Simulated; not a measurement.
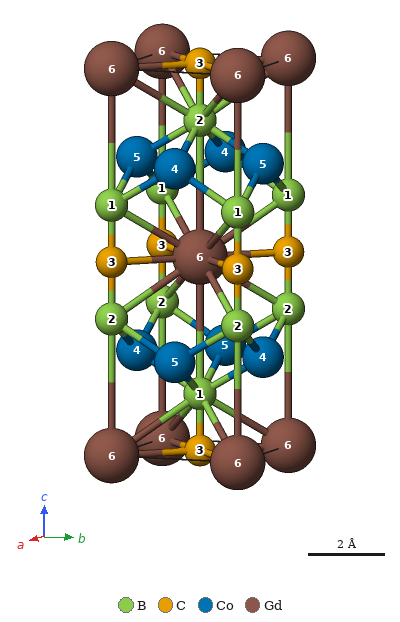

**Figure 1.** The starting structure (ball-and-stick view of the cell 2 times as large as that of the calculation, set on its symmetry axes, seen slightly off an axis; atoms are numbered from 1 in the order of the input). An atom can appear more than once, as a periodic image.

Geometry relaxation, with input and output: GdCo$_{2}$B$_{2}$C (part 1 of 3)

GdCo$_{2}$B$_{2}$C (I4/mmm, 6 atoms in the cell), computed with DFT PBEsol, scalar-relativistic, plane waves, PAW, spin-polarised.

The structure derives from a Materials Project entry. Figures and captions count atoms from 1; the log counts them from 0 in places.

## Input
```yaml
crystal:
  lattice:
    - [-1.78887688, 1.78887688, 5.14193056]
    - [1.78887688, -1.78887688, 5.14193056]
    - [1.78887688, 1.78887688, -5.14193056]
  atoms:
    - { symbol: B, position: [0.646926, 0.646926, 0.0] }
    - { symbol: B, position: [0.353074, 0.353074, 0.0] }
    - { symbol: C, position: [0.5, 0.5, 0.0] }
    - { symbol: Co, position: [0.25, 0.75, 0.5], spin: -0.13 }
    - { symbol: Co, position: [0.75, 0.25, 0.5], spin: -0.13 }
    - { symbol: Gd, position: [0.0, 0.0, 0.0], spin: 7.51 }
basis:
  ecutwfc: 420
kpoints:
  mp_grid: { grid: [12, 12, 12] }
hamiltonian:
  xc: pbesol
scf:
  occupations: { method: gaussian, width: 0.05 }
  lower_state_search: "off"
output:
  forces: true
  stress: true
  eigenvalues: true
  populations: true
  hubbard: { sites: [{ species: Gd, l: f }] }
  write_density: true
  write_potential: true
  elf: true
  volumetric_format: npy
magnetization:
  spin_polarized: true
relax:
  adjacent_minimum: "off"
  f_tol: 0.005
  max_steps: 80
  cell: { stress_tol: 0.05 }
```

Run on 8 threads of Arm Neoverse V2, 24 GiB of memory available, shared host.

Command:
```bash
dft run input.yaml --threads 8 --pin off --max-ram 14336MiB --backend cpu --events-out ev --progress --plain --runs-dir out
```

## The program's output
```
Gd: projections on atomic orbitals take those of the free atom [Kr 4d10] 4f7 5s2 5p6 5d1 6s2, of charge +0.00 (hamiltonian.pseudopotentials.projection_atoms); the dataset's partial waves leave at most 2.5e-4 of an orbital's norm unspanned inside its sphere
Engine: dft, aarch64-unknown-linux-gnu
Pseudopotentials: kind: paw
Pseudopotential: B, paw, valence charge 3, recommended cutoff 420 eV (normal), B.paw
Pseudopotential: C, paw, valence charge 4, recommended cutoff 420 eV (normal), C.paw
Pseudopotential: Co, paw, valence charge 17, recommended cutoff 420 eV (normal), Co.paw
Pseudopotential: Gd, paw, valence charge 18, recommended cutoff 420 eV (normal), Gd.paw
Functional definition: PBEsol
  exchange = pbesol_x
  correlation = pbesol_c
Crystal: 6 atoms, lattice volume = 65.818 Å³
Basis set: ecut = 420 eV, 1281 PW (Γ), exchange–correlation on 80×80×80 points (8 copies of the dense FFT grid, shifted against one another)
Bands: 42, of which v1, the nominal top of the filled ones, is band 31 counted from 1 (30 counted from 0)
Symmetry: 16 space group operations
Space group: I4/mmm (ITA 139), of the structure as read, at distance tolerance 4.0e-5 Å
Magnetic group: BNS 139.531 (UNI 1191), of the structure as read, at distance tolerance 4.0e-5 Å
k-points: 163 of 1728
Non-local potential: B, projectors of the file, l = 0: 2, l = 1: 2, l = 2: 1
Non-local potential: C, projectors of the file, l = 0: 2, l = 1: 2, l = 2: 1
Non-local potential: Co, projectors of the file, l = 0: 3, l = 1: 2, l = 2: 3, l = 3: 1
Non-local potential: Gd, projectors of the file, l = 0: 3, l = 1: 2, l = 2: 2, l = 3: 3
PAW form: soft (Blöchl's): semilocal exchange-correlation on the pseudo side does not see the compensation charge
PAW frozen core: B, regenerated for the run's functional, and the local potential with it (the file was generated under x = pbe(κ = 0.804, μ = 0.2195149727645171), c = pbe(β = 0.06672455060314922))
PAW frozen core: C, regenerated for the run's functional, and the local potential with it (the file was generated under x = pbe(κ = 0.804, μ = 0.2195149727645171), c = pbe(β = 0.06672455060314922))
PAW frozen core: Co, regenerated for the run's functional, and the local potential with it (the file was generated under x = pbe(κ = 0.804, μ = 0.2195149727645171), c = pbe(β = 0.06672455060314922))
PAW frozen core: Gd, regenerated for the run's functional, and the local potential with it (the file was generated under x = pbe(κ = 0.804, μ = 0.2195149727645171), c = pbe(β = 0.06672455060314922))
PAW one-centre angular grid: B, 110 points (default); XC on 64 Gauss nodes
PAW one-centre angular grid: C, 110 points (default); XC on 64 Gauss nodes
PAW one-centre angular grid: Co, 590 points (default); XC on 64 Gauss nodes
PAW one-centre angular grid: Gd, 590 points (default); XC on 64 Gauss nodes
Initial density: superposition of atomic densities (chi_scale 0.1, normalization cell, long waves kept (reshape's long-wave potential 0.02 eV rms))
Starting moments: Σ|m| = 7.77 μB on 3 of 6 sites
Initial wavefunctions: pseudopotential atomic-orbital guess
Functional: x = pbesol(κ = 0.804, μ = 0.12345679012345678), c = pbesol(β = 0.046)
SCF iter   1: F=—  HF=-19968.931882 eV  |F-HF|=—  |Δ(HF+E_count)|=         —  Δρ=2.18e-1 (↑2.18e-1 ↓1.86e-1)  dr2=5.88e1  dr2_m=1.06e1  M=6.184 μB ∫|m|=6.612 μB  β_m=0.25  ethr=3.10e-3  ⟨swp⟩=5.9  Hψ=50443  notcnv=0  defer=8
Mixer restart at iter 1: flushing history
preconditioner: auto → Kerker (q_TF=auto, 2.701 Å⁻¹)  [metal: Δε(μ)=0.000 eV  Ē_g=8.529 eV  σ=0.050 eV  W_gap=0.00  n_scr=24 (ndim 8)  ℏωp=30.4 eV  f_vac=0.000  D(μ)=15.36/eV (n_scr^D=294)]
spin=Collinear: Kerker preconditioning applied to the charge; magnetization (m = ρ↑ − ρ↓) channel mixes plain (no charge-response kernel on spin).
SCF iter   2: F=—  HF=-19969.736465 eV  |F-HF|=—  |Δ(HF+E_count)|=   8.05e-1  Δρ=1.97e-1 (↑1.20e-1 ↓1.97e-1)  dr2=3.52e1  dr2_m=7.13e0  M=6.363 μB ∫|m|=6.826 μB  β_m=0.09  ethr=3.10e-3  ⟨swp⟩=3.9  Hψ=34122  notcnv=0  defer=909
Mixer restart at iter 2: flushing history
SCF iter   3: F=—  HF=-19967.923213 eV  |F-HF|=—  |Δ(HF+E_count)|=    1.81e0  Δρ=1.59e-1 (↑1.21e-1 ↓1.59e-1)  dr2=5.71e0  dr2_m=1.05e1  M=6.915 μB ∫|m|=7.405 μB  β_m=1.00  ethr=3.10e-3  ⟨swp⟩=2.9  Hψ=24537  notcnv=0  defer=988
SCF iter   4: F=—  HF=-19966.052851 eV  |F-HF|=—  |Δ(HF+E_count)|=    1.87e0  Δρ=2.82e-2 (↑1.69e-2 ↓2.82e-2)  dr2=1.38e0  dr2_m=5.31e-2  M=6.804 μB ∫|m|=7.334 μB  β_m=1.00  ethr=3.10e-3  ⟨swp⟩=2.7  Hψ=25374  notcnv=0  defer=1003
SCF iter   5: F=—  HF=-19967.260418 eV  |F-HF|=—  |Δ(HF+E_count)|=    1.21e0  Δρ=1.74e-2 (↑1.74e-2 ↓1.73e-2)  dr2=8.93e-1  dr2_m=1.67e-3  M=6.787 μB ∫|m|=7.290 μB  β_m=0.30  ethr=2.22e-3  ⟨swp⟩=2.3  Hψ=19969  notcnv=0  defer=1055
Mixer restart at iter 5: flushing history
spin-set hold released at iteration 5 (site moments contracting): the magnetisation degrees of freedom join the quasi-Newton model from the next iteration; the mixer history was flushed
SCF iter   6: F=—  HF=-19968.047106 eV  |F-HF|=—  |Δ(HF+E_count)|=   7.87e-1  Δρ=1.07e-2 (↑1.05e-2 ↓1.07e-2)  dr2=2.61e-1  dr2_m=3.03e-4  M=6.753 μB ∫|m|=7.277 μB  β_m=0.57  ethr=1.44e-3  ⟨swp⟩=2.1  Hψ=18279  notcnv=0  defer=1040
SCF iter   7: F=—  HF=-19969.544100 eV  |F-HF|=—  |Δ(HF+E_count)|=    1.50e0  Δρ=7.22e-2 (↑7.22e-2 ↓6.69e-2)  dr2=1.01e1  dr2_m=6.11e-3  M=6.855 μB ∫|m|=7.248 μB  β_m=0.32  ethr=4.21e-4  ⟨swp⟩=3.7  Hψ=31241  notcnv=0  defer=1031  recentre
SCF iter   8: F=—  HF=-19968.734242 eV  |F-HF|=—  |Δ(HF+E_count)|=   8.10e-1  Δρ=5.30e-3 (↑5.30e-3 ↓5.04e-3)  dr2=1.24e-1  dr2_m=4.38e-4  M=6.802 μB ∫|m|=7.282 μB  β_m=0.39  ethr=4.21e-4  ⟨swp⟩=3.1  Hψ=31327  notcnv=0  defer=1042
SCF iter   9: F=—  HF=-19968.766984 eV  |F-HF|=—  |Δ(HF+E_count)|=   3.27e-2  Δρ=3.79e-3 (↑3.79e-3 ↓3.10e-3)  dr2=5.76e-2  dr2_m=3.63e-4  M=6.805 μB ∫|m|=7.274 μB  β_m=0.52  ethr=1.99e-4  ⟨swp⟩=2.4  Hψ=23658  notcnv=0  defer=1043
SCF iter  10: F=—  HF=-19968.760373 eV  |F-HF|=—  |Δ(HF+E_count)|=   6.61e-3  Δρ=2.73e-3 (↑2.50e-3 ↓2.73e-3)  dr2=1.16e-2  dr2_m=2.34e-4  M=6.792 μB ∫|m|=7.264 μB  β_m=0.76  ethr=9.30e-5  ⟨swp⟩=2.1  Hψ=17314  notcnv=0  defer=1041
SCF iter  11: F=—  HF=-19968.760761 eV  |F-HF|=—  |Δ(HF+E_count)|=   3.88e-4  Δρ=2.00e-3 (↑1.81e-3 ↓2.00e-3)  dr2=6.42e-3  dr2_m=4.70e-5  M=6.790 μB ∫|m|=7.262 μB  β_m=0.88  ethr=1.86e-5  ⟨swp⟩=1.1  Hψ=12683  notcnv=0  defer=1041
SCF iter  12: F=—  HF=-19968.760358 eV  |F-HF|=—  |Δ(HF+E_count)|=   4.02e-4  Δρ=5.71e-4 (↑5.71e-4 ↓3.46e-4)  dr2=4.93e-4  dr2_m=1.35e-5  M=6.798 μB ∫|m|=7.260 μB  β_m=0.81  ethr=1.04e-5  ⟨swp⟩=2.2  Hψ=18539  notcnv=0  defer=1041
SCF iter  13: F=—  HF=-19968.760339 eV  |F-HF|=—  |Δ(HF+E_count)|=   1.95e-5  Δρ=5.51e-4 (↑5.51e-4 ↓3.65e-4)  dr2=4.90e-4  dr2_m=7.04e-6  M=6.799 μB ∫|m|=7.258 μB  β_m=0.90  ethr=7.95e-7  ⟨swp⟩=1.5  Hψ=13414  notcnv=0  defer=1041
SCF iter  14: F=—  HF=-19968.760310 eV  |F-HF|=—  |Δ(HF+E_count)|=   2.88e-5  Δρ=1.39e-4 (↑5.33e-5 ↓1.39e-4)  dr2=1.80e-5  dr2_m=1.66e-6  M=6.799 μB ∫|m|=7.256 μB  β_m=0.95  ethr=7.90e-7  ⟨swp⟩=1.7  Hψ=13551  notcnv=0  defer=1041
SCF iter  15: F=—  HF=-19968.760317 eV  |F-HF|=—  |Δ(HF+E_count)|=   6.73e-6  Δρ=7.43e-5 (↑2.98e-5 ↓7.43e-5)  dr2=2.10e-6  dr2_m=1.49e-6  M=6.800 μB ∫|m|=7.255 μB  β_m=0.98  ethr=2.90e-8  ⟨swp⟩=1.7  Hψ=14776  notcnv=0  defer=1041
SCF iter  16: F=—  HF=-19968.760318 eV  |F-HF|=—  |Δ(HF+E_count)|=   9.92e-7  Δρ=5.43e-5 (↑5.03e-5 ↓5.43e-5)  dr2=9.32e-7  dr2_m=1.40e-6  M=6.802 μB ∫|m|=7.253 μB  β_m=0.99  ethr=3.39e-9  ⟨swp⟩=2.0  Hψ=20579  notcnv=0  defer=1041
SCF iter  17: F=—  HF=-19968.760318 eV  |F-HF|=—  |Δ(HF+E_count)|=   5.88e-7  Δρ=7.07e-5 (↑7.07e-5 ↓4.45e-5)  dr2=1.61e-6  dr2_m=1.51e-6  M=6.804 μB ∫|m|=7.251 μB  β_m=0.99  ethr=1.50e-9  ⟨swp⟩=2.4  Hψ=22542  notcnv=0  defer=1041
SCF iter  18: F=—  HF=-19968.760319 eV  |F-HF|=—  |Δ(HF+E_count)|=   8.33e-7  Δρ=4.88e-5 (↑3.95e-5 ↓4.88e-5)  dr2=5.03e-7  dr2_m=1.10e-6  M=6.807 μB ∫|m|=7.247 μB  β_m=1.00  ethr=1.50e-9  ⟨swp⟩=2.0  Hψ=20770  notcnv=0  defer=1041
SCF iter  19: F=—  HF=-19968.760320 eV  |F-HF|=—  |Δ(HF+E_count)|=   1.18e-6  Δρ=7.31e-5 (↑1.14e-5 ↓7.31e-5)  dr2=2.71e-6  dr2_m=9.45e-7  M=6.809 μB ∫|m|=7.243 μB  β_m=0.06  ethr=8.12e-10  ⟨swp⟩=2.2  Hψ=20550  notcnv=0  defer=1041
SCF iter  20: F=—  HF=-19968.760321 eV  |F-HF|=—  |Δ(HF+E_count)|=   5.02e-7  Δρ=4.24e-5 (↑3.55e-5 ↓4.24e-5)  dr2=1.22e-7  dr2_m=8.92e-7  M=6.811 μB ∫|m|=7.241 μB  β_m=0.08  ethr=8.12e-10  ⟨swp⟩=2.1  Hψ=19765  notcnv=0  defer=1041
SCF iter  21: F=—  HF=-19968.760322 eV  |F-HF|=—  |Δ(HF+E_count)|=   1.24e-6  Δρ=3.66e-5 (↑2.90e-5 ↓3.66e-5)  dr2=1.87e-7  dr2_m=6.17e-7  M=6.815 μB ∫|m|=7.236 μB  β_m=0.17  ethr=1.61e-10  ⟨swp⟩=16.7  Hψ=110415  notcnv=0
SCF iter  22: F=—  HF=-19968.760324 eV  |F-HF|=—  |Δ(HF+E_count)|=   1.73e-6  Δρ=2.75e-5 (↑1.64e-5 ↓2.75e-5)  dr2=3.64e-7  dr2_m=2.36e-7  M=6.822 μB ∫|m|=7.227 μB  β_m=0.57  ethr=1.97e-10  ⟨swp⟩=3.2  Hψ=28512  notcnv=0
SCF iter  23: F=—  HF=-19968.760325 eV  |F-HF|=—  |Δ(HF+E_count)|=   1.03e-6  Δρ=1.20e-5 (↑7.19e-6 ↓1.20e-5)  dr2=3.02e-7  dr2_m=5.99e-9  M=6.831 μB ∫|m|=7.216 μB  β_m=0.72  ethr=1.97e-10  ⟨swp⟩=3.4  Hψ=29118  notcnv=0
SCF iter  24: F=-19968.760325 eV  HF=-19968.760325 eV  |F-HF|=9.94e-9  |Δ(HF+E_count)|=   2.55e-8  Δρ=3.51e-6 (↑2.85e-6 ↓3.51e-6)  dr2=2.45e-8  dr2_m=3.38e-10  M=6.833 μB ∫|m|=7.213 μB  ethr=1.61e-10  ⟨swp⟩=9.0  Hψ=96871  notcnv=0
SCF 1 converged in 24 iterations: F = -19968.760325 eV  dr2 = 2.45e-8
  greatest PAW one-centre occupation: 1.000 electrons in one spin orbital (limit 2), on the Co atom at site 4 (counted from 0), in its partial waves of l = 1
relax step   1: F+E_penalty+E_count = -19968.76032479 eV  Δ(F+E_penalty+E_count) = +0.000e0 eV  max|allowed force component| = 1.895e-1 eV/Å  Δτ_max = 0.0000 Å  P = -7.882 GPa  Ω = 65.818 Å³  (24 SCF iters, dr2 threshold 1.00e-7 eV, accepted)
Crystal: 6 atoms, lattice volume = 63.785 Å³
Basis set: ecut = 420 eV, 1257 PW (Γ), exchange–correlation on 80×80×80 points (8 copies of the dense FFT grid, shifted against one another)
Initial density: handed on by an earlier stage of this run
Starting moments: Σ|m| = 7.77 μB on 3 of 6 sites; this step starts from the density that it was given
Initial wavefunctions: those handed on with the density
iter 1 solved again at ethr=5.00e-4 eV; its pass at ethr=3.10e-3 eV (dr2=3.10e-1 eV) is discarded
```

Run time: the PBEsol cell relaxation behind this (6 atoms in its input) took 94 s (wall time) on 8 threads of Arm Neoverse V2. The machine was shared, and the program was a development build.
